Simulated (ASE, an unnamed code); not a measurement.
The Lowdin charge (valence less population) computed for Pnma (COD entry) SnSO4, displaced supercell, space group P1.

Level of theory: Kohn-Sham DFT, PBE, PAW (set soft_2), plane waves, in the unnamed code. Settings: cutoff 420 eV, 1×1×1 k-mesh, Gaussian occupations, smearing width 0.05 eV, threads 4, repeats 1×1×1. One k-point samples the zone, so gaps and level spacings can miss the band edges. Among the changes of functional, dispersion, potentials or spin set against this reference that can be judged, functional PBEsol moves the forces most, by 101 meV/Å r.m.s. (11 %). Left aside here: dispersion D4 (107 meV/Å). Only the Γ point is sampled in the main run, in a cell whose shortest periodic width is 9 Å.

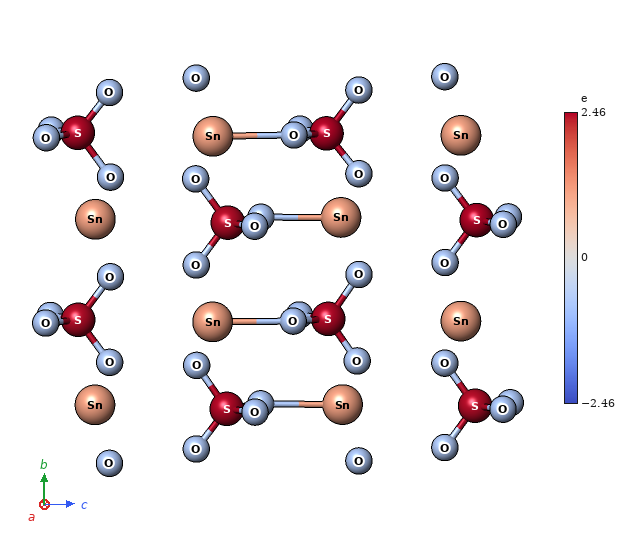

Atoms coloured by Lowdin charge (valence less population). Drawn is a slice 4 Å thick, seen along the normal of the bc plane. Bonds to atoms that aren't drawn are left out.

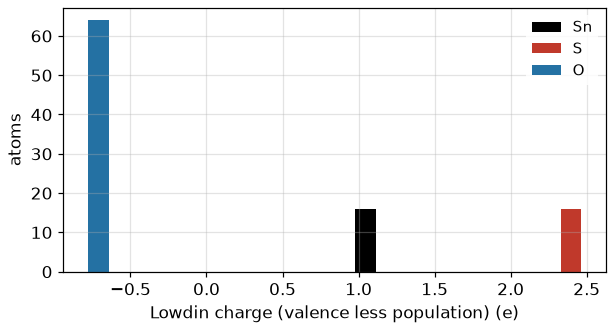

Lowdin charge (valence less population) as a stacked histogram.

Q: What does this show?

Electrons move towards the most electronegative element, O, which turns negative. Of the Lowdin charge (valence less population) by atom, the largest in size is 2.46 e, on S7; means by element: Sn 1.08, S 2.43, O -0.73.

[Hosts, paths, dates, database ids (printed as entryN), source tags and the programs' standing remarks are cut or masked in the printed files.]

Measured cost of this study's runs, whether or not they are used above (SnSO4, 96 atoms), on shared hosts:

| program | run | level | k-mesh | cutoff | hardware | runs | wall time |
| --- | --- | --- | --- | --- | --- | --- | --- |
| ASE | building the cell | – | – | – | 1 thread of Intel Xeon at 2.80GHz (Skylake/Cascade Lake) | 1 | 2.5 s |
| unnamed code | SCF and DOS | PBE | 1×1×1 | 420 eV | 4 threads of Intel Xeon Platinum 8488C (Sapphire Rapids) | 3 | 14 to 17 s each |
| unnamed code | SCF and DOS | PBE+D4 | 1×1×1 | 420 eV | 4 threads of Intel Xeon Platinum 8488C (Sapphire Rapids) | 1 | 15 s |
| unnamed code | SCF and DOS | revPBE | 1×1×1 | 420 eV | 4 threads of Intel Xeon Platinum 8488C (Sapphire Rapids) | 1 | 15 s |
| unnamed code | SCF and DOS | PBEsol | 1×1×1 | 420 eV | 4 threads of Intel Xeon Platinum 8488C (Sapphire Rapids) | 1 | 15 s |
| unnamed code | SCF and DOS | PBE | 2×2×2 | 420 eV | 4 threads of Intel Xeon Platinum 8488C (Sapphire Rapids) | 1 | 2.3 min |
| unnamed code | SCF and DOS | BLYP | 1×1×1 | 420 eV | 4 threads of Intel Xeon Platinum 8488C (Sapphire Rapids) | 1 | 42 s |
